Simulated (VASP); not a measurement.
# TiCo: electron bands by spin

TiCo, cubic, space group Pm3̄m (No. 221); a = 2.904 Å. Computed with PBEsol in VASP (13 × 13 × 13 k-points). The cell of 2 atoms carries a moment of 0.31 μB. Zero is the Fermi level, the same for both spins.

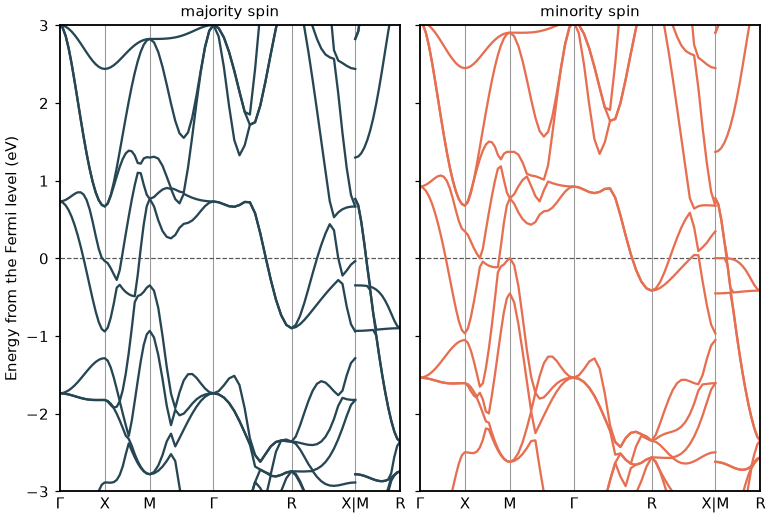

Two majority bands cross the Fermi level. Two minority bands cross the Fermi level. The bands are those of this one magnetic state; whether another order of the moments lies lower isn't tested here. Whether TiCo takes this structure at room conditions isn't tested here.

The run (VASP, SCF and bands, PBEsol, spin-polarised, TiCo, 2 atoms, k-mesh 13×13×13, cutoff 400 eV) took 47 s on 2 MPI ranks of Intel Xeon Platinum 8259CL at 2.50GHz (Skylake/Cascade Lake), shared host.
